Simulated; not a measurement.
**SnS2 (P-3m1): spin-orbit coupling beyond the local functionals**

Aim: the spin-orbit change of the gap of SnS2 (P-3m1).

Method: density functionals with and without spin-orbit coupling, plane waves, PAW, in the unnamed code.

**1. The structure**

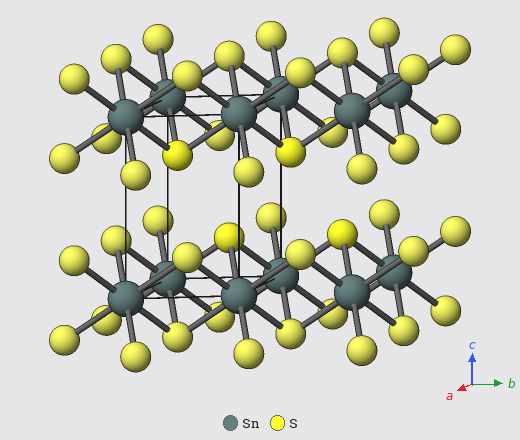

The cell as given, slightly off an axis (tin teal, sulfur yellow). 1×2×1 cells are drawn. Some periodic images of atoms are drawn too.

Coordinates:

```cif
data_structure
_symmetry_space_group_name_H-M 'P-3m1'
_symmetry_Int_Tables_number 164
_cell_length_a 3.6456
_cell_length_b 3.6456
_cell_length_c 5.8934
_cell_angle_alpha 90.000
_cell_angle_beta 90.000
_cell_angle_gamma 120.000
_cell_volume 67.83
loop_
_atom_site_label
_atom_site_type_symbol
_atom_site_symmetry_multiplicity
_atom_site_Wyckoff_symbol
_atom_site_fract_x
_atom_site_fract_y
_atom_site_fract_z
_atom_site_occupancy
Sn1 Sn 1 a 0.00000 0.00000 0.00000 1
S1 S 2 d 0.33333 0.66667 0.25224 1
```

Geometry: measured lattice cell, ions relaxed with PBE; the structure entry is the Materials Project's. The runs that relaxed it are not among those shown. The default PAW set here is soft_2. Its files were made with PBE.

**2. HSE06, 6×6×2 mesh**

This step: DFT, HSE06, plane waves, PAW.

input.yaml reads:

```yaml
crystal:
  lattice:
    - [3.6456, 0.0, 0.0]
    - [-1.8228, 3.157182, 0.0]
    - [0.0, 0.0, 5.8934]
  atoms:
    - { symbol: Sn, position: [0.0, 0.0, 0.0] }
    - { symbol: S, position: [0.3333333333, 0.6666666667, 0.252241485] }
    - { symbol: S, position: [0.6666666667, 0.3333333333, 0.747758515] }
kpoints:
  mp_grid: { grid: [6, 6, 2] }
  band_path:
    path:
      - [0.0, 0.0, 0.0]
      - [0.50000001, -2.0e-08, 0.0]
      - [0.33333334, 0.33333331, 0.0]
      - [0.0, 0.0, 0.5]
      - [0.50000001, -2.0e-08, 0.5]
      - [0.33333334, 0.33333331, 0.5]
      - [0.066666668, 0.066666662, 0.0]
      - [0.50000001, -2.0e-08, 0.35]
      - [0.0, 0.4166666667, 0.25]
    npoints: 1
hamiltonian:
  xc: hse06
scf:
  occupations: { method: fixed }
  n_extra_bands: 5
output:
  eigenvalues: true
```

Started as:

```bash
$ dft run input.yaml --threads 3 --pin off --max-ram 92160MiB --backend cuda --events-out ev --progress --plain --runs-dir out --devices 1 --max-vram 13GiB
```

Numbers of over 12 decimals in the logs are rounded to 6 here.

The program printed:

```text
scf.n_extra_bands = 5 over 13 filled bands (N_el = 26.0): the run solves 18 bands
GPUs: using 1 of 1 available (devices: 1).
Engine: dft, x86_64-unknown-linux-gnu
Pseudopotentials: kind: paw
Pseudopotential: Sn, paw, valence charge 14, recommended cutoff 420 eV (normal), Sn.paw
Pseudopotential: S, paw, valence charge 6, recommended cutoff 420 eV (normal), S.paw
Functional definition: HSE06
  parameter a = 0.25
  parameter omega = 0.11/bohr
  exchange = pbe_x - a*pbe_x_sr(omega) + a*exact_x_sr(omega)
  correlation = pbe_c
davidson cushion auto → on  (no smearing: the cushion is to keep the highest requested band from converging to the state above it; pin scf.eigensolver.cushion to override)
device memory: the entry about to start is reckoned to put 0.6 GiB on a device that reports 38.4 GiB free (of which the cap on the GPU budget leaves the run 13.0 GiB)
GPU FFT provider: cuFFT
GPU libraries: cuBLAS 13.8.2, cuFFT 12.4.0, cuSOLVER 12.3.4
Crystal: 3 atoms, lattice volume = 67.832 Å³
Basis set: ecut = 420 eV, 1315 PW (Γ)
Bands: 18, of which v1, the nominal top of the filled ones, is band 13 counted from 1 (12 counted from 0)
Symmetry: 12 space group operations
Space group: P-3m1 (ITA 164), of the structure as read, at distance tolerance 4.1e-5 Å
k-points: 14 of 72
Non-local potential: Sn, projectors of the file, l = 0: 2, l = 1: 2, l = 2: 2, l = 3: 2
Non-local potential: S, projectors of the file, l = 0: 2, l = 1: 2, l = 2: 2
PAW form: soft (Blöchl's): semilocal exchange-correlation on the pseudo side does not see the compensation charge
PAW frozen core: Sn, regenerated for the run's functional, and the local potential with it (the file was generated under x = pbe(κ = 0.804, μ = 0.219515), c = pbe(β = 0.066725))
PAW frozen core: S, regenerated for the run's functional, and the local potential with it (the file was generated under x = pbe(κ = 0.804, μ = 0.219515), c = pbe(β = 0.066725))
PAW one-centre angular grid: Sn, 590 points (default); XC on 64 Gauss nodes
PAW one-centre angular grid: S, 110 points (default); XC on 64 Gauss nodes
Initial density: superposition of atomic densities (neutral atoms: chi_scale 0, normalization atom), corrected by the library's trained network
Initial wavefunctions: pseudopotential atomic-orbital guess
GPU buffer pool allocated for 25000 grid points (all kernels)
GPU transforms: local potential and band sums: pruned to the plane-wave sphere, on 25×25×40
Functional: x = pbe(κ = 0.804, μ = 0.219515), c = pbe(β = 0.066725), warm-up for x = pbe(κ = 0.804, μ = 0.219515) + 0.25 (exact − pbe) at short range (hse, ω = 0.207870 Å⁻¹), c = pbe(β = 0.066725); HSE06 as pw.x's `hse` composes it (authors' and Libxc's form: `xc: wpbeh`)
[...]
GPU libraries: cuBLAS 13.8.2, cuFFT 12.4.0, cuSOLVER 12.3.4
GPU buffer pool allocated for 25000 grid points (all kernels)
GPU transforms: local potential and band sums: pruned to the plane-wave sphere, on 25×25×40
Exchange kernel: α = 0.2500, screened, ω = 0.2079 Å⁻¹, Wigner–Seitz truncation, v(0) = 1020.6046 eV·Å³, q-mesh 6×6×2, nearest image of the exchange supercell L = 11.79 Å, pair-density grid 15×15×25, without the augmentation charges, whose exchange is taken in its separable form by FFT convolution over the k-point mesh (sized by the pseudopotential files, 24×24×40 at the most), smooth part of the exact exchange by density-matrix convolution in up to 1.99 GiB of GPU memory as planned if the GPU has room (build and FFT work areas not counted)
Frozen-core exchange: fock
SCF iter   1: F=—  HF=-7834.642416 eV  |F-HF|=—  |Δ(HF+E_count)|=         —  Δρ=1.88e-5  dr2=2.23e-7  ethr=7.66e-7  ⟨swp⟩=3.3  Hψ=601  notcnv=0
preconditioner: auto → none  [insulator: Δε(μ)=2.343 eV  Ē_g=18.645 eV  n_scr=22 (ndim 8)  ℏωp=23.0 eV  f_vac=0.023]
SCF iter   2: F=-7834.642417 eV  HF=-7834.642417 eV  |F-HF|=7.53e-9  |Δ(HF+E_count)|=   3.34e-7  Δρ=1.17e-5  dr2=6.98e-8  ethr=7.42e-10  ⟨swp⟩=5.4  Hψ=1077  notcnv=0  defer=2
SCF 3 converged in 2 iterations: F = -7834.642417 eV  dr2 = 6.98e-8
hybrid outer 2: dexx = +2.090e-7 eV, tail = 1.50e-7 eV, Δε = 3.70e-3 eV (about 4.60e-4 eV left of the loop's levels)
device memory: the entry about to start is reckoned to put 0.4 GiB on a device that reports 37.9 GiB free (of which the cap on the GPU budget leaves the run 13.0 GiB)
NSCF: frozen V_eff on 9 k-points, pencils in batches of 32, up to order 80
hybrid SCF converged: 2 outer / 9 inner (+3 warm-up), last move |dexx| = 2.09e-7 eV, tail = 1.50e-7 eV
Stability not checked: this state was not tested for a lower state beside it, because the functional holds exact exchange (a hybrid, or Hartree-Fock), whose exchange loop this test does not read (fock_operator; see scf.lower_state_search)
Free energy (F): -7834.642417 eV
Frozen-core exchange: fock
Harris-Foulkes:  -7834.642417 eV  (|F-HF|=7.53e-9)
Internal energy: -7834.642417 eV  (E = F + TS)
E sigma→0 (E₀):  -7834.642417 eV
Fermi energy:    5.879629 eV
--- Per-component energies (eV) ---
  E_band       = -160.951466
  E_kinetic    = 399.249652
  E_local      = -1571.316922  (includes V_loc(G=0)·N_el)
  E_nonlocal   = 26.015191
  E_hartree    = 836.187472
  E_xc         = -454.534382
  E_vxc        = -215.406156  (∫ρ·V_xc dr)
  E_exx        = -59.102655  (= α·E_x^exact, valence–valence)
  E_paw        = -5410.601618  (= ΣΔE_a)
  E_vpaw       = -353.665856  (= ΣTr[D̂ρ^β])
  E_aug_tail   = 0.000002  (compensation charges beyond the density's cutoff)
  E_ewald      = -1600.611332
  E_core_change = 0.072176  (= ΣΔE_core)
  E_smearing   = -0.000000  (= −TS)
  E_closure    = -0.000000  (closes the sum)
  Σ components = -7834.642417   (vs F -7834.642417, Δ=-9.09e-13)
--- Band table (eV; the first three rows and the last of 14) ---
  k-point 0: bands = [... 9 lower, 5.3007, 5.6081, 5.6081, 5.8796, 8.7854, 10.5701, 12.4908, 12.4908, ... 1 higher]
  k-point 1: bands = [... 9 lower, 5.1967, 5.1967, 5.7628, 5.7628, 10.0360, 10.6462, 12.1992, 12.1992, ... 1 higher]
  k-point 2: bands = [... 9 lower, 4.4788, 4.4988, 5.8532, 5.8555, 9.7687, 11.4227, 12.4943, 12.9936, ... 1 higher]
  k-point 13: bands = [... 9 lower, 1.5126, 2.0613, 5.5410, 5.5410, 9.9374, 12.2486, 12.2486, 14.1699, ... 1 higher]
```

Elapsed: 15 s, on 1 × NVIDIA H100 80GB HBM3 (shared by 6 runs) with 3 threads of AMD EPYC 7R13 (Zen 3), shared host; peak memory 1.1 GiB; 20 s of CPU time.

Numbers from this step:

| Quantity | Value |
| --- | --- |
| gap | 2.245 eV |
| valence top at | k = (0.067, 0.067, 0.000) |
| conduction bottom at | k = (0.500, 0.000, 0.350) |
| least direct gap | 2.728 eV |
| exact-exchange fraction | 0.25 |

The gap is indirect, with the least direct gap 0.48 eV higher.

**3. HSE06+SOC, 6×6×2 mesh**

The many-body steps leave out spin-orbit coupling, so its effect is taken from a two-component run, with twice the bands.

This step: DFT, HSE06 with spin-orbit coupling, plane waves, PAW.

input.yaml, as its differences from that of step 2:

```diff
@@ -27,4 +27,11 @@
   occupations: { method: fixed }
-  n_extra_bands: 5
+  n_extra_bands: 10
+magnetization:
+  noncollinear: true
+  spin_orbit: true
 output:
   eigenvalues: true
+  write_density: true
+  write_potential: true
+  elf: true
+  volumetric_format: npy
```

The program printed:

```text
[...]
GPUs: using 1 of 1 available (devices: 1).
[...]
non-collinear run that drives no moment, with spin-orbit: no starting moment large enough to seed its density (crystal.atoms[].spin), no starting occupations that ask for one, no magnetisation constraint and no magnetic field, so the semilocal B_xc is pinned to zero
[...]
GPU FFT provider: cuFFT
GPU libraries: cuBLAS 13.8.2, cuFFT 12.4.0, cuSOLVER 12.3.4
Crystal: 3 atoms, lattice volume = 67.832 Å³
Basis set: ecut = 420 eV, 1315 PW (Γ)
Bands: 36, of which v1, the nominal top of the filled ones, is band 26 counted from 1 (25 counted from 0)
Symmetry: 12 space group operations + 12 with time reversal
[...]
k-points: 14 of 72
Projection manifold: j_resolved (fully-relativistic pseudo-atomic orbitals)
[...]
GPU buffer pool allocated for 25000 grid points (all kernels)
[...]
SCF iter   1: F=—  HF=-7831.745762 eV  |F-HF|=—  |Δ(HF+E_count)|=         —  Δρ=3.52e-2  dr2=8.55e-1  dr2_m=0.00e0 (ungated)  ethr=1.00e-1  |M|=0.00e0 ∫|m|=0.00e0 μB  |m|>n=0.0e0 m-floor=0.0e0 τ_xc=0.0e0  β_m=0.30  ⟨swp⟩=5.6  Hψ=1968  notcnv=0
[...]
SCF iter   5: F=-7831.560283 eV  HF=-7831.560362 eV  |F-HF|=7.91e-5  |Δ(HF+E_count)|=   2.82e-4  Δρ=3.28e-4  dr2=1.22e-4  dr2_m=0.00e0 (ungated)  ethr=4.33e-7  |M|=0.00e0 ∫|m|=0.00e0 μB  |m|>n=0.0e0 m-floor=0.0e0 τ_xc=0.0e0  ⟨swp⟩=4.8  Hψ=2904  notcnv=0  defer=3
SCF 1 stopped early in 5 iterations: F = -7831.560283 eV  dr2 = 1.22e-4
[...]
GPU FFT provider: cuFFT
GPU libraries: cuBLAS 13.8.2, cuFFT 12.4.0, cuSOLVER 12.3.4
Projection manifold: j_resolved (fully-relativistic pseudo-atomic orbitals)
[...]
GPU buffer pool allocated for 25000 grid points (all kernels)
[...]
Frozen-core exchange: fock
SCF iter   1: F=—  HF=-7832.521906 eV  |F-HF|=—  |Δ(HF+E_count)|=         —  Δρ=5.96e-3  dr2=1.78e-2  dr2_m=0.00e0 (ungated)  ethr=4.71e-6  |M|=0.00e0 ∫|m|=0.00e0 μB  |m|>n=0.0e0 m-floor=0.0e0 τ_xc=0.0e0  β_m=0.30  ⟨swp⟩=7.0  Hψ=2598  notcnv=0
[...]
SCF iter   5: F=-7832.525865 eV  HF=-7832.525868 eV  |F-HF|=3.14e-6  |Δ(HF+E_count)|=   1.65e-4  Δρ=1.15e-4  dr2=6.82e-6  dr2_m=0.00e0 (ungated)  ethr=9.93e-8  |M|=0.00e0 ∫|m|=0.00e0 μB  |m|>n=0.0e0 m-floor=0.0e0 τ_xc=0.0e0  ⟨swp⟩=4.1  Hψ=1676  notcnv=0
SCF 2 stopped early in 5 iterations: F = -7832.525865 eV  dr2 = 6.82e-6
hybrid outer 1: dexx = +1.034e-2 eV, tail = 5.39e-5 eV
GPU FFT provider: cuFFT
GPU libraries: cuBLAS 13.8.2, cuFFT 12.4.0, cuSOLVER 12.3.4
Projection manifold: j_resolved (fully-relativistic pseudo-atomic orbitals)
GPU buffer pool allocated for 25000 grid points (all kernels)
[...]
Frozen-core exchange: fock
SCF iter   1: F=—  HF=-7832.525701 eV  |F-HF|=—  |Δ(HF+E_count)|=         —  Δρ=3.72e-5  dr2=6.86e-7  dr2_m=0.00e0 (ungated)  ethr=1.04e-6  |M|=0.00e0 ∫|m|=0.00e0 μB  |m|>n=0.0e0 m-floor=0.0e0 τ_xc=0.0e0  β_m=0.30  ⟨swp⟩=2.9  Hψ=1152  notcnv=0
[...]
SCF iter   3: F=-7832.525701 eV  HF=-7832.525701 eV  |F-HF|=5.26e-9  |Δ(HF+E_count)|=   2.84e-8  Δρ=4.32e-6  dr2=5.69e-8  dr2_m=0.00e0 (ungated)  ethr=3.49e-11  |M|=0.00e0 ∫|m|=0.00e0 μB  |m|>n=0.0e0 m-floor=0.0e0 τ_xc=0.0e0  ⟨swp⟩=3.1  Hψ=2376  notcnv=0
SCF 3 converged in 3 iterations: F = -7832.525701 eV  dr2 = 5.69e-8
[...]
NSCF: frozen V_eff on 9 k-points
[...]
Magnetization: |M| = 0.0000 μB,  M = (+0.0000, +0.0000, +0.0000) μB
Absolute magnetization: 0.0000 μB (∫|m|)
  site 0: m = (+0.0000, +0.0000, +0.0000) μB, |m| = 0.0000 μB  (R = 1.06 Å)
  site 1: m = (+0.0000, +0.0000, +0.0000) μB, |m| = 0.0000 μB  (R = 1.06 Å)
  site 2: m = (+0.0000, +0.0000, +0.0000) μB, |m| = 0.0000 μB  (R = 1.06 Å)
Free energy (F): -7832.525702 eV
Frozen-core exchange: fock
[...]
Internal energy: -7832.525702 eV  (E = F + TS)
E sigma→0 (E₀):  -7832.525702 eV
Fermi energy:    5.889241 eV
[...]
--- Band table (eV; the first three rows and the last of 14) ---
  k-point 0: bands = [... 22 lower, 5.6362, 5.6362, 5.8892, 5.8892, 8.7880, 8.7880, 10.5374, 10.5374, ... 6 higher]
  k-point 1: bands = [... 22 lower, 5.7351, 5.7351, 5.7914, 5.7914, 10.0394, 10.0394, 10.6012, 10.6012, ... 6 higher]
  k-point 2: bands = [... 22 lower, 5.8236, 5.8236, 5.8855, 5.8855, 9.7697, 9.7697, 11.3784, 11.3784, ... 6 higher]
  k-point 13: bands = [... 22 lower, 5.5306, 5.5306, 5.5503, 5.5503, 9.9396, 9.9396, 12.1330, 12.1330, ... 6 higher]
```

Wall time 39 s (1 × NVIDIA H100 80GB HBM3 (shared by 6 runs) with 3 threads); peak memory 1.4 GiB; 79 s of CPU time.

Numbers from this step:

| Quantity | Value |
| --- | --- |
| gap | 2.243 eV |
| valence top at | k = (0.067, 0.067, 0.000) |
| conduction bottom at | k = (0.500, 0.000, 0.350) |
| least direct gap | 2.729 eV |
| exact-exchange fraction | 0.25 |

The gap is that of HSE06.

**4. Together**

Times are wall times on 1 × NVIDIA H100 80GB HBM3 (shared by 6 runs) with 3 threads of AMD EPYC 7R13 (Zen 3), shared host, good to a factor of about two.

| level | gap (eV) | with coupling (eV) | change (eV) | time | with coupling |
| --- | --- | --- | --- | --- | --- |
| HSE06 | 2.24 | 2.24 | −0.002 | 15 s | 39 s |

**5. Summary of results**

* HSE06: 2.24 eV
* HSE06+SOC: 2.24 eV

**Reading.** Spin-orbit coupling changes the gap by −0.002 eV and the least direct gap by +0.001 eV.

[Paths, hosts, dates, memory and timing lines, banners, echoed tables and standing remarks are left out of the program output.]

[Logs are printed without paths, hosts, clocks, repeated set-up lines and the standing remarks that a program may print on its own settings, such as how far it seeks lower states.]

[Runs of the session that timed out or met a known fault of the program may be left out.]

[Cells called generated may have been cut or substituted from an entry of the Crystallography Open Database or the Materials Project.]

[Hosts, paths, dates, database ids (printed as entryN), source tags and the programs' standing remarks are cut or masked in the printed files.]
